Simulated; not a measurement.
## Run report: Eu5LuZn6Ge6, single-point calculation (part 1 of 2)

- system: Eu5LuZn6Ge6 (18 atoms in the cell)
- method: DFT PBEsol, scalar-relativistic, plane waves, PAW, spin-polarised

The structure derives from a Materials Project entry. It belongs to a series of runs on one base structure; here: search for the state of the open shells. Figures and captions count atoms from 1; the log counts them from 0 in places.

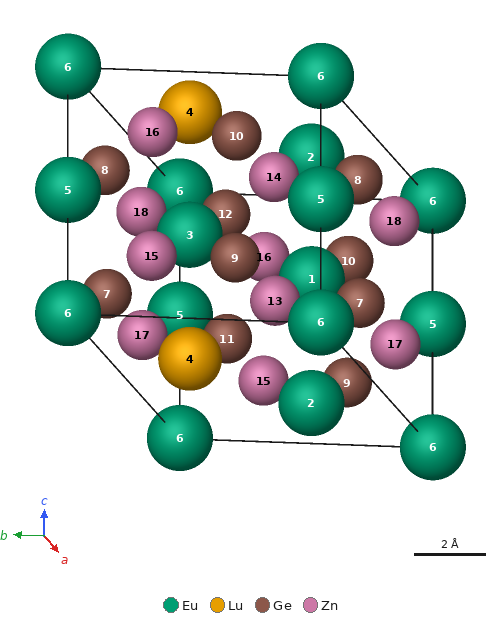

The structure as given in the input (spheres-only view of the cell of the calculation, seen at an oblique angle; atoms are numbered from 1 in the order of the input). An atom can appear more than once, as a periodic image.

**The input**
```yaml
crystal:
  lattice:
    - [1.0e-10, -7.2408410604, 0.0]
    - [-6.2707523031, 3.6204205302, 0.0]
    - [0.0, 0.0, -8.4216830723]
  atoms:
    - { symbol: Eu, position: [0.663702287, 0.3286842559, 0.5017260716], spin: -6.0 }
    - { symbol: Eu, position: [0.6624457306, 0.3295223622, -0.0014037836], spin: -6.0 }
    - { symbol: Eu, position: [0.3290019836, 0.6636382644, 0.4999971474], spin: -6.0 }
    - { symbol: Lu, position: [0.3348350424, 0.6645231199, -9.38682e-05] }
    - { symbol: Eu, position: [-0.0080886835, -0.0048651622, 0.4990668317], spin: 6.0 }
    - { symbol: Eu, position: [-0.0037389039, -0.0029741423, 0.0009099888], spin: -6.0 }
    - { symbol: Ge, position: [0.3360426919, 0.9937397708, 0.251951194] }
    - { symbol: Ge, position: [0.3328138932, 1.0003768883, 0.7504371639] }
    - { symbol: Ge, position: [0.9986750568, 0.3372343607, 0.2520396399] }
    - { symbol: Ge, position: [0.9996196183, 0.3319507094, 0.7470543326] }
    - { symbol: Ge, position: [0.6626324829, 0.6625023053, 0.2473957043] }
    - { symbol: Ge, position: [0.6631960769, 0.6696599068, 0.7517999884] }
    - { symbol: Zn, position: [0.3404593098, 0.3306423165, 0.2507524973] }
    - { symbol: Zn, position: [0.3323803531, 0.331664502, 0.748083097] }
    - { symbol: Zn, position: [0.0023060144, 0.669218546, 0.2490249985] }
    - { symbol: Zn, position: [-0.0013604117, 0.6641054715, 0.7490635075] }
    - { symbol: Zn, position: [0.6649663023, -0.0014001285, 0.2506514108] }
    - { symbol: Zn, position: [0.6628476108, 0.0020269315, 0.7491664922] }
basis:
  ecutwfc: 420
kpoints:
  mp_grid: { grid: [1, 1, 1], shift: [0.0, 0.0, 0.0] }
hamiltonian:
  xc: pbesol
scf:
  occupations: { method: gaussian, width: 0.05 }
output:
  forces: true
  stress: true
  eigenvalues: true
  populations: true
magnetization:
  spin_polarized: true
```

Hardware: 8 threads of Arm Neoverse V2, 24 GiB of memory available, shared host.

Launch command:
```bash
dft run input.yaml --threads 8 --pin off --max-ram 14336MiB --backend cpu --events-out ev --progress --plain --runs-dir out
```

**What the program printed**
```
Warning: where an SCF of this run starts from atoms to list the orders of its open shells, Eu (sites 0, 1, 2, 5, from 0) starts with -6.32 μB on its 4f shell, in the place of the -6.00 μB that the deck gives it: an open f shell starts with all that it can hold by Hund's first rule. To start from spheres of the given moment, type scf.initial_density.shell_occupations: []
Warning: where an SCF of this run starts from atoms to list the orders of its open shells, Eu (site 4, from 0) starts with 6.32 μB on its 4f shell, in the place of the 6.00 μB that the deck gives it: an open f shell starts with all that it can hold by Hund's first rule. To start from spheres of the given moment, type scf.initial_density.shell_occupations: []
Eu: projections on atomic orbitals take those of the free atom [Kr 4d10] 4f7 5s2 5p6 5d0 6s2, of charge +0.00 (hamiltonian.pseudopotentials.projection_atoms); the dataset's partial waves leave at most 1.0e-3 of an orbital's norm unspanned inside its sphere
Lu: projections on atomic orbitals take those of the free atom [Kr 4d10] 4f14 5s2 5p6 5d1 6s2, of charge +0.00 (hamiltonian.pseudopotentials.projection_atoms); the dataset's partial waves leave at most 5.1e-5 of an orbital's norm unspanned inside its sphere
Engine: dft, aarch64-unknown-linux-gnu
Pseudopotentials: kind: paw
Pseudopotential: Eu, paw, valence charge 17, recommended cutoff 420 eV (normal), Eu.paw
Pseudopotential: Lu, paw, valence charge 25, recommended cutoff 420 eV (normal), Lu.paw
Pseudopotential: Ge, paw, valence charge 14, recommended cutoff 420 eV (normal), Ge.paw
Pseudopotential: Zn, paw, valence charge 12, recommended cutoff 420 eV (normal), Zn.paw
Functional definition: PBEsol
  exchange = pbesol_x
  correlation = pbesol_c
Crystal: 18 atoms, lattice volume = 382.391 Å³
Basis set: ecut = 420 eV, 7433 PW (Γ), exchange–correlation on 100×100×120 points (8 copies of the dense FFT grid, shifted against one another)
Bands: 178, of which v1, the nominal top of the filled ones, is band 133 counted from 1 (132 counted from 0)
Symmetry: 1 space group operations
Space group: P1 (ITA 1), of the structure as read, at distance tolerance 7.3e-5 Å
Magnetic group: BNS 1.1 (UNI 1), of the structure as read, at distance tolerance 7.3e-5 Å
k-points: 1
Non-local potential: Eu, projectors of the file, l = 0: 3, l = 1: 2, l = 2: 2, l = 3: 3
Non-local potential: Lu, projectors of the file, l = 0: 3, l = 1: 2, l = 2: 2, l = 3: 3
Non-local potential: Ge, projectors of the file, l = 0: 2, l = 1: 2, l = 2: 3, l = 3: 1
Non-local potential: Zn, projectors of the file, l = 0: 2, l = 1: 2, l = 2: 3, l = 3: 1
PAW form: soft (Blöchl's): semilocal exchange-correlation on the pseudo side does not see the compensation charge
PAW frozen core: Eu, regenerated for the run's functional, and the local potential with it (the file was generated under x = pbe(κ = 0.804, μ = 0.2195149727645171), c = pbe(β = 0.06672455060314922))
PAW frozen core: Lu, regenerated for the run's functional, and the local potential with it (the file was generated under x = pbe(κ = 0.804, μ = 0.2195149727645171), c = pbe(β = 0.06672455060314922))
PAW frozen core: Ge, regenerated for the run's functional, and the local potential with it (the file was generated under x = pbe(κ = 0.804, μ = 0.2195149727645171), c = pbe(β = 0.06672455060314922))
PAW frozen core: Zn, regenerated for the run's functional, and the local potential with it (the file was generated under x = pbe(κ = 0.804, μ = 0.2195149727645171), c = pbe(β = 0.06672455060314922))
PAW one-centre angular grid: Eu, 590 points (default); XC on 64 Gauss nodes
PAW one-centre angular grid: Lu, 590 points (default); XC on 64 Gauss nodes
PAW one-centre angular grid: Ge, 590 points (default); XC on 64 Gauss nodes
PAW one-centre angular grid: Zn, 590 points (default); XC on 64 Gauss nodes
Initial density: superposition of atomic densities (chi_scale 0.1, normalization cell, long waves kept (reshape's long-wave potential 0.11 eV rms))
Starting moments: Σ|m| = 30 μB on 5 of 18 sites
Initial wavefunctions: pseudopotential atomic-orbital guess
Functional: x = pbesol(κ = 0.804, μ = 0.12345679012345678), c = pbesol(β = 0.046)
SCF iter   1: F=—  HF=-103148.250060 eV  |F-HF|=—  |Δ(HF+E_count)|=         —  Δρ=4.08e-2 (↑3.92e-2 ↓4.08e-2)  dr2=3.29e1  dr2_m=1.22e0  M=-20.130 μB ∫|m|=33.527 μB  β_m=0.30  ethr=3.10e-3  ⟨swp⟩=7.5  Hψ=1482  notcnv=0  defer=1
Mixer restart at iter 1: flushing history
preconditioner: auto → Resta (q_TF=auto, 2.568 Å⁻¹)  ε∞=5.4  [insulator: Δε(μ)=0.090 eV  Ē_g=14.465 eV  σ=0.050 eV  W_gap=0.78  n_scr=108 (ndim 8)  ℏωp=30.3 eV  f_vac=0.000  D(μ)=16.26/eV (n_scr^D=144)  ε∞_Penn≈5.4]
spin=Collinear: Resta preconditioning applied to the charge; magnetization (m = ρ↑ − ρ↓) channel mixes plain (no charge-response kernel on spin).
SCF iter   2: F=—  HF=-103144.441874 eV  |F-HF|=—  |Δ(HF+E_count)|=    3.81e0  Δρ=1.74e-2 (↑1.63e-2 ↓1.74e-2)  dr2=2.81e0  dr2_m=5.44e-1  M=-20.005 μB ∫|m|=33.654 μB  β_m=0.34  ethr=3.10e-3  ⟨swp⟩=4.0  Hψ=636  notcnv=0  defer=64
SCF iter   3: F=—  HF=-103144.424862 eV  |F-HF|=—  |Δ(HF+E_count)|=   1.70e-2  Δρ=1.19e-2 (↑1.07e-2 ↓1.19e-2)  dr2=1.32e0  dr2_m=2.26e-1  M=-20.026 μB ∫|m|=33.861 μB  β_m=0.49  ethr=1.06e-3  ⟨swp⟩=4.0  Hψ=630  notcnv=0  defer=62
SCF iter   4: F=—  HF=-103144.766032 eV  |F-HF|=—  |Δ(HF+E_count)|=   3.41e-1  Δρ=6.21e-3 (↑3.97e-3 ↓6.21e-3)  dr2=1.97e-1  dr2_m=3.90e-2  M=-20.506 μB ∫|m|=34.415 μB  β_m=0.55  ethr=4.96e-4  ⟨swp⟩=5.5  Hψ=970  notcnv=0  defer=63
SCF iter   5: F=—  HF=-103145.044313 eV  |F-HF|=—  |Δ(HF+E_count)|=   2.78e-1  Δρ=3.25e-3 (↑2.92e-3 ↓3.25e-3)  dr2=8.10e-2  dr2_m=9.33e-3  M=-20.847 μB ∫|m|=34.767 μB  β_m=0.78  ethr=7.40e-5  ⟨swp⟩=5.0  Hψ=778  notcnv=0  defer=62
SCF iter   6: F=—  HF=-103145.192835 eV  |F-HF|=—  |Δ(HF+E_count)|=   1.49e-1  Δρ=2.93e-3 (↑2.08e-3 ↓2.93e-3)  dr2=8.31e-2  dr2_m=6.26e-3  M=-21.231 μB ∫|m|=35.132 μB  β_m=0.69  ethr=3.05e-5  ⟨swp⟩=3.5  Hψ=758  notcnv=0  defer=62
SCF iter   7: F=—  HF=-103145.220811 eV  |F-HF|=—  |Δ(HF+E_count)|=   2.80e-2  Δρ=1.26e-3 (↑7.61e-4 ↓1.26e-3)  dr2=1.30e-2  dr2_m=1.55e-3  M=-21.418 μB ∫|m|=35.339 μB  β_m=0.81  ethr=3.05e-5  ⟨swp⟩=3.5  Hψ=903  notcnv=0  defer=62
SCF iter   8: F=—  HF=-103145.236600 eV  |F-HF|=—  |Δ(HF+E_count)|=   1.58e-2  Δρ=6.59e-4 (↑6.08e-4 ↓6.59e-4)  dr2=3.92e-3  dr2_m=1.85e-4  M=-21.498 μB ∫|m|=35.425 μB  β_m=0.79  ethr=4.87e-6  ⟨swp⟩=3.0  Hψ=719  notcnv=0  defer=62
SCF iter   9: F=—  HF=-103145.234540 eV  |F-HF|=—  |Δ(HF+E_count)|=   2.06e-3  Δρ=6.57e-4 (↑2.11e-4 ↓6.57e-4)  dr2=2.29e-3  dr2_m=3.60e-4  M=-21.501 μB ∫|m|=35.419 μB  β_m=0.67  ethr=1.47e-6  ⟨swp⟩=3.0  Hψ=793  notcnv=0  defer=62
SCF iter  10: F=—  HF=-103145.235083 eV  |F-HF|=—  |Δ(HF+E_count)|=   5.43e-4  Δρ=1.39e-4 (↑1.30e-4 ↓1.39e-4)  dr2=2.03e-4  dr2_m=7.31e-6  M=-21.520 μB ∫|m|=35.438 μB  β_m=0.64  ethr=8.61e-7  ⟨swp⟩=2.5  Hψ=649  notcnv=0  defer=62
SCF iter  11: F=—  HF=-103145.235064 eV  |F-HF|=—  |Δ(HF+E_count)|=   1.92e-5  Δρ=4.39e-5 (↑4.39e-5 ↓4.24e-5)  dr2=1.65e-5  dr2_m=2.13e-6  M=-21.519 μB ∫|m|=35.436 μB  β_m=0.82  ethr=7.62e-8  ⟨swp⟩=2.0  Hψ=621  notcnv=0  defer=62
SCF iter  12: F=—  HF=-103145.236142 eV  |F-HF|=—  |Δ(HF+E_count)|=   1.08e-3  Δρ=3.61e-5 (↑3.37e-5 ↓3.61e-5)  dr2=1.27e-5  dr2_m=1.29e-6  M=-21.518 μB ∫|m|=35.433 μB  β_m=0.69  ethr=6.20e-9  ⟨swp⟩=3.0  Hψ=731  notcnv=0  defer=62
SCF iter  13: F=—  HF=-103145.236139 eV  |F-HF|=—  |Δ(HF+E_count)|=   2.93e-6  Δρ=1.30e-5 (↑1.30e-5 ↓1.26e-5)  dr2=2.03e-6  dr2_m=2.50e-7  M=-21.518 μB ∫|m|=35.432 μB  β_m=0.79  ethr=4.79e-9  ⟨swp⟩=2.0  Hψ=622  notcnv=0  defer=62
SCF iter  14: F=—  HF=-103145.236140 eV  |F-HF|=—  |Δ(HF+E_count)|=   1.02e-6  Δρ=5.78e-6 (↑4.60e-6 ↓5.78e-6)  dr2=3.16e-7  dr2_m=3.26e-8  M=-21.519 μB ∫|m|=35.433 μB  β_m=0.70  ethr=7.64e-10  ⟨swp⟩=2.5  Hψ=741  notcnv=0  defer=62
SCF iter  15: F=—  HF=-103145.236140 eV  |F-HF|=—  |Δ(HF+E_count)|=   3.21e-8  Δρ=3.14e-6 (↑3.14e-6 ↓3.12e-6)  dr2=1.34e-7  dr2_m=3.23e-9  M=-21.519 μB ∫|m|=35.433 μB  β_m=0.58  ethr=1.19e-10  ⟨swp⟩=3.0  Hψ=735  notcnv=0  defer=62
SCF iter  16: F=—  HF=-103145.236140 eV  |F-HF|=—  |Δ(HF+E_count)|=   4.47e-8  Δρ=1.11e-6 (↑1.11e-6 ↓1.06e-6)  dr2=9.50e-9  dr2_m=1.39e-9  M=-21.519 μB ∫|m|=35.433 μB  β_m=0.67  ethr=5.04e-11  ⟨swp⟩=3.0  Hψ=627  notcnv=0  defer=62
SCF iter  17: F=-103145.236140 eV  HF=-103145.236140 eV  |F-HF|=9.16e-8  |Δ(HF+E_count)|=   9.07e-9  Δρ=4.25e-6 (↑4.95e-7 ↓4.25e-6)  dr2=8.92e-8  dr2_m=1.57e-8  M=-21.519 μB ∫|m|=35.433 μB  ethr=3.57e-12  ⟨swp⟩=13.5  Hψ=2626  notcnv=0
SCF 1 converged in 17 iterations: F = -103145.236140 eV  dr2 = 8.92e-8
  greatest PAW one-centre occupation: 1.000 electrons in one spin orbital (limit 2), on the Eu atom at site 5 (counted from 0), in its partial waves of l = 0
```

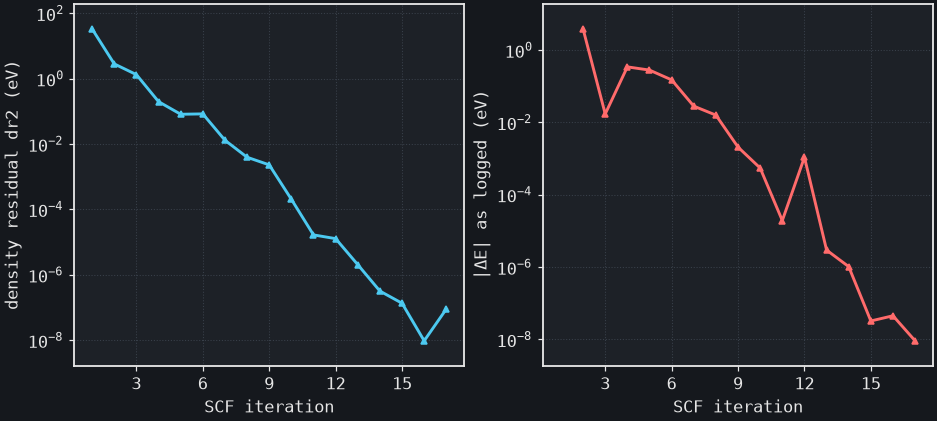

Convergence of the self-consistent field: density residual dr2 and size of the energy change against the SCF iteration. The residual comes down, with one marked jump up, by a factor of about 9, at step 17.

```
WARN: an SCF from ferrimagnetic starting moments (6.53, 6.54, -6.53, 0.00, 6.52, -6.55, 0.00, 0.00, 0.00, 0.00, 0.00, 0.00, 0.00, 0.00, 0.00, 0.00, 0.00, 0.00 Bohr magnetons, atom by atom) was not made, by what the run has read of turns of its moments that order reads lower: the deck asks for what bars it, or types moments that do (magnetization.spin_polarized, in the input reference, names some of the keys), or the run goes by scf.lower_state_search: light, the default, which as a rule tries one only behind a close that has lost an order of both signs, or on which an open d or half-filled 4f shell of a PAW file has lost a moment that was set nearer to Hund's than to what is left; or, under a Hubbard U, one that names an f shell that the input leaves bare beside given moments, or a larger moment for a shell of low spin that is given one. standard, with a start from the atoms, tries one behind each close (in a relaxation, ahead of its steps or at their end). To set out from that order, type those moments (crystal.atoms[].spin; where shells were raised to Hund's moment, beside crystal.symmetry.detect: false) under scf.lower_state_search: light. The bands of the close that named these starting moments, or of the one ahead of a search that led to it (under cold or Methfessel-Paxton smearing those of the Gaussian ahead of it) read a cost of -132.32 meV for the turn to them, carried on from a small turn
SCF converged after 17 iterations
Magnetization: -21.5194 μB (122.2403 up, 143.7597 down)
Absolute magnetization: 35.4548 μB (∫|ρ↑−ρ↓|, with the PAW one-centre terms)
Spin contamination: 7.1490 ħ² per cell (⟨S²⟩ above its minimum at these occupations)
Per-site moments (μB) at R_I (Å): [(-6.713162632210524, 1.2993693121052443), (-6.727734101208567, 1.3021048747710329), (-6.681286202285218, 1.3016733244161052), (-0.08868282904991297, 1.299988301751708), (6.617662140439046, 1.3071230252427521), (-6.680481807806201, 1.3113342842002877), (0.005810988198741114, 0.9752777719983909), (0.0064373474271666896, 0.9833151567620668), (0.005531165779248625, 0.9862637178845174), (0.007071300720303841, 0.9935867838066119), (0.003906943603942421, 0.9771393998199157), (0.005754876138224717, 0.9932923783835084), (-0.010285250694692747, 0.9771393998199157), (-0.010965594208800916, 0.9901872593619337), (-0.010064338819746709, 0.9833993080600051), (-0.011100535155516593, 0.9935867838066119), (-0.009314901451922515, 0.9752777719983909), (-0.011341711590974279, 0.9833151567620668)]
Free energy (F): -103145.236140 eV
Harris-Foulkes:  -103145.236140 eV  (|F-HF|=9.16e-8)
Internal energy: -103145.213319 eV  (E = F + TS)
E sigma→0 (E₀):  -103145.224730 eV
Entropy (-TS):   -0.022821 eV (-1.268 meV/atom)
Fermi energy:    11.985884 eV
```

Cost: the PBEsol single point behind this (18 atoms in its input) took 4.9 s of wall time on 8 threads of Arm Neoverse V2. The machine was shared, so the time is rough. The program was a development build.
